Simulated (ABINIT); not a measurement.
Two runs on MgO2 (R-3m).

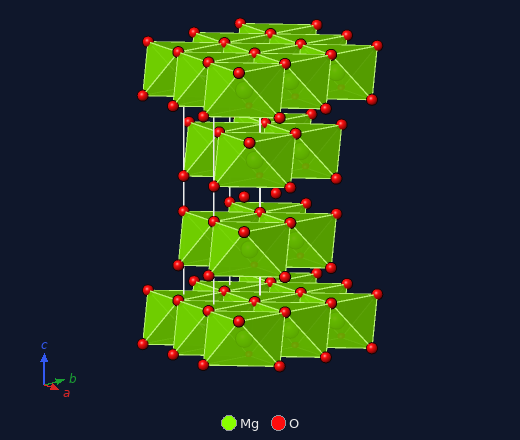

The structure (magnesium green, oxygen red). Bonds to atoms that aren't drawn are left out. 2×2×1 conventional cells are drawn. Some periodic images of atoms are drawn too.

```xyz
3
Lattice="1.6048 0.9265 3.4940 -1.6048 0.9265 3.4940 0.0000 -1.8530 3.4940" Properties=species:S:1:pos:R:3 pbc="T T T"
Mg    0.0000    0.0000    0.0000
O     0.0000    0.0000    4.4945
O     0.0000    0.0000    5.9874
```

The cell and positions are those that the Materials Project relaxed with its own functionals (PBE, PBE+U or r2SCAN), kept fixed.

The first (ABINIT, G0W0 on LDA, norm-conserving files, 4×4×4 mesh, 34 bands, screening to 108.8 eV, Godby-Needs plasmon pole) moved the gap on the mesh from 2.14 eV to 5.04 eV.

**Question.** What gap does the second give (ABINIT, QSGW on LDA, norm-conserving files, 4×4×4 mesh, 34 bands, screening to 108.8 eV, Godby-Needs plasmon pole, carried to self-consistency)?

6.85 eV, that is +1.81 eV from the first. Updating levels and orbitals weakens the screening, and without vertex terms the gap overshoots.

The 4×4×4 mesh is coarse for this cell, which bears on the long-range parts of exchange and screening.

In the updated screening the q = 0 part is built from Kohn-Sham bands under a rigid shift, the other q from the quasiparticle levels.

Measured cost of this study's runs, whether or not they are used above (ABINIT, LDA, MgO2, 3 atoms, cutoff 38 Ha), all on 8 MPI ranks of Arm Neoverse V1, shared host:

| run | k-mesh | bands | screening cutoff | frequencies | runs | wall time |
| --- | --- | --- | --- | --- | --- | --- |
| SCF | 8×8×8 | – | – | – | 1 | 20 s |
| states at fixed density | 4×4×4 | 38 | – | – | 1 | 5.7 s |
| screening | 4×4×4 | 34 | 4 Ha | plasmon pole | 1 | 6.9 s |
| G0W0 self-energy | 4×4×4 | 34 | 4 Ha | plasmon pole | 1 | 2.7 s |
| QSGW self-energy, one cycle | 4×4×4 | 34 | 4 Ha | plasmon pole | 5 | 44 to 45 s each |
| screening, one cycle | 4×4×4 | 34 | 4 Ha | plasmon pole | 8 | 2.5 to 6.7 s each |

Each time is that of one step. Some steps read the files of earlier runs, which need not all be listed here.

[Paths, hosts, dates, memory and timing lines, banners, echoed tables and standing remarks are left out of the program output.]

[Logs are printed without paths, hosts, clocks, repeated set-up lines and the standing remarks that a program may print on its own settings, such as how far it seeks lower states.]

[Runs of the session that timed out or met a known fault of the program may be left out.]

[Hosts, paths, dates, database ids (printed as entryN), source tags and the programs' standing remarks are cut or masked in the printed files.]

[G0W0 gaps are taken among the corrected bands and points alone; a level outside them can change the order at an edge.]

[Where the unnamed code stands beside ABINIT at settings called matched, ABINIT's density can come from a denser mesh and the files from another edition; pairs whose starting gaps differed by over 0.03 eV were left out, so agreement reads better than it is.]
